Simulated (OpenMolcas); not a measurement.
**SO2 (sulfur dioxide) at TPSSh/cc-pVQZ**

Aim: the vertical ionisation energy of SO2 (sulfur dioxide) at TPSSh/cc-pVQZ, from 2 runs. 

The calculation is run with OpenMolcas 26.06.

**Measured values to compare with.**

NIST CCCBDB quotes, for the gas: vertical ionisation energy 12.5 eV; dipole moment 1.63 D.

How close the calculation comes is told below.

## (1) The system as given

The species is SO2 (3 atoms), meant as a singlet with charge 0. SMILES: `O=S=O`. The coordinates come from a PBE0-D4/def2-TZVP relaxation.

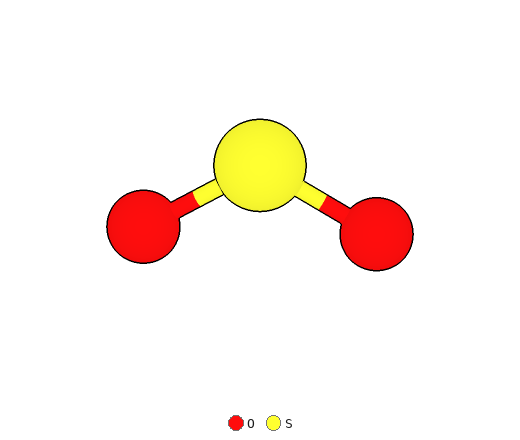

The structure, seen from a chosen angle (oxygen red, sulfur yellow).

## (2) A single-point energy at TPSSh/cc-pVQZ

job.input reads:

```
&GATEWAY
  BasLib=$CurrDir
  Coord
  3
  angstrom
  O       -0.974420       0.645900      -0.459510
  S        0.269520       0.357380       0.186790
  O        0.704900      -1.003280       0.272720
  Basis=cc-pVQZ
  Group=NoSym

&SEWARD

&SCF
  KSDFT=HYB_MGGA_XC_TPSSH
  PrOrbitals=0
```

The basis set cc-pVQZ is read from a file made from the Basis Set Exchange's data (not shown).

The run is started by

```sh
$ export MOLCAS_MEM=1860
$ pymolcas job.input > job.log
```

The program printed:

```text
--- Start Module: gateway ---
[...]
--- Stop Module: gateway /rc=_RC_ALL_IS_WELL_ ---
--- Start Module: seward ---
[...]
      Basis functions          169
--- Stop Module: seward /rc=_RC_ALL_IS_WELL_ ---
[...]
--- Start Module: scf ---
[...]
       Convergence after  13 Iterations
[...]
::    Total KS-DFT energy                            -548.7305822231
[...]
      Total spin, S                                     0.0000000000
[...]
      Total electronic charge=   32.000000
      Total            charge=   -0.000000
[...]
      Dipole Moment (debye):
      Origin of the operator (angstrom)=    0.0673    0.0893    0.0467
                   X=  8.8101E-01               Y=  1.1682E+00               Z=  6.1059E-01           Total=  1.5855E+00
      Quadrupole Moment (debye*angstrom):
[...]
--- Stop Module: scf /rc=_RC_ALL_IS_WELL_ ---
[...]
```

It took 66 s on 1 thread of Arm Neoverse V1, shared host; peak memory 1.6 GiB.

## (3) The doublet cation

job.input reads:

```
&GATEWAY
  BASLIB=$CurrDir
  COORD
  3
  angstrom
  O       -0.974420       0.645900      -0.459510
  S        0.269520       0.357380       0.186790
  O        0.704900      -1.003280       0.272720
  BASIS=cc-pVQZ
  GROUP=NoSym

&SEWARD

&SCF
  UHF
  CHARGE=1
  SPIN=2
  KSDFT=HYB_MGGA_XC_TPSSH
  PRORBITALS=0
```

The basis set cc-pVQZ is read from a file made from the Basis Set Exchange's data (not shown).

The run is started by

```sh
$ export MOLCAS_MEM=1860
$ pymolcas job.input > job.log
```

The program printed:

```text
--- Start Module: gateway ---
[...]
--- Stop Module: gateway /rc=_RC_ALL_IS_WELL_ ---
--- Start Module: seward ---
[...]
      Basis functions          169
--- Stop Module: seward /rc=_RC_ALL_IS_WELL_ ---
[...]
--- Start Module: scf ---
[...]
       Convergence after  15 Iterations
[...]
::    Total KS-DFT energy                            -548.2834511156
[...]
      Total spin, S                                     0.5043143680
[...]
      Total electronic charge=   31.000000
      Total            charge=    1.000000
[...]
      Dipole Moment (debye):
      Origin of the operator (angstrom)=    0.0673    0.0893    0.0467
                   X=  9.1238E-01               Y=  1.2098E+00               Z=  6.3232E-01           Total=  1.6419E+00
      Center of Charge (angstrom)
[...]
--- Stop Module: scf /rc=_RC_ALL_IS_WELL_ ---
[...]
```

Run time: 90 s. Hardware: 1 thread of Arm Neoverse V1, shared host; peak memory 1.6 GiB.

## (4) Summary of results

At TPSSh/cc-pVQZ:

| quantity | value |
| --- | --- |
| singlet SO2: total energy | -548.73058 Eh |
| singlet SO2: dipole moment | 1.59 D |
| singlet SO2: HOMO energy | -8.68 eV |
| singlet SO2: LUMO energy | -3.91 eV |
| singlet SO2: HOMO–LUMO gap | 4.77 eV |
| doublet cation: total energy | -548.28345 Eh |
| doublet cation: HOMO energy (highest over α and β) | -17.84 eV |
| doublet cation: LUMO energy (lowest over α and β) | -15.68 eV |
| doublet cation: ⟨S²⟩ | 0.759 |
| vertical ionisation energy (to the doublet cation) | 12.167 eV |

**Reading.** This program's gradients are faulty for this kind of reference, so any forces in the log (doublet cation) can't be trusted; the energy can. Removing an electron at fixed nuclei costs 12.17 eV (1174 kJ/mol). −ε(HOMO) before ionisation, 8.68 eV, is 3.49 eV below this ionisation energy. The measured vertical value is 12.50 eV (NIST CCCBDB): this level is 0.33 eV (2.7 %) too low. Mulliken charges (singlet SO2) run from -0.34 on O1 to +0.68 on S2; in a basis this large or diffuse they mean little. At TPSSh/cc-pVQZ: Experiment gives 1.63 D for the dipole moment (NIST CCCBDB), so the computed value is 0.04 D (2.7 %) too low.
